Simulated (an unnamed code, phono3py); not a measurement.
# Thermal conductivity of NaCl

NaCl in the cubic space group Fm3̄m; a = 5.464 Å. LDA force constants from the unnamed code, conductivity by phono3py, at the computed lattice constants; third-order terms from a 3 × 3 × 3 supercell, between atoms up to 4.0 Å apart, 19 × 19 × 19 phonon wavevectors.

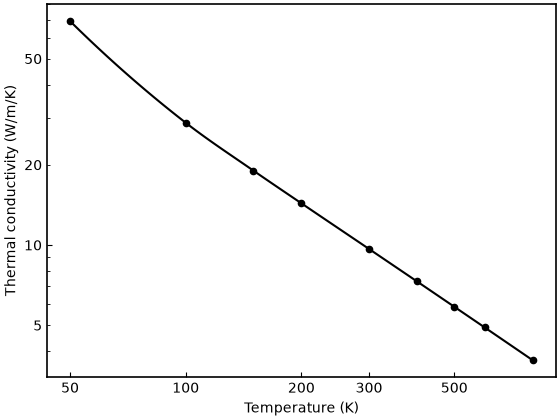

At 300 K the lattice conducts 9.7 W/m/K. From 300 K up the conductivity falls as T to the power −0.98, close to the 1/T that scattering between three phonons gives. Three-phonon scattering and scattering by natural isotopes are included in the relaxation-time approximation, which counts normal processes as resistive and so tends to lie low. Four-phonon processes, which would lower the values, aren't included, nor are surfaces and defects, which limit real samples at low temperature.

What the underlying runs cost (LDA, NaCl, 2 atoms in the unit cell, third-order supercell 3×3×3, dense mesh 19×19×19), all on 8 threads of Arm Neoverse V2, shared host:

| program | run | k-mesh | cutoff | q-mesh | supercell | wall time |
| --- | --- | --- | --- | --- | --- | --- |
| unnamed code | finite-displacement phonons and thermal conductivity | 6×6×6 | 420 eV | 6×6×6 | – | 16 min |
| phono3py | three-phonon scattering from given force constants | – | – | – | 6×6×6 | 23 s |
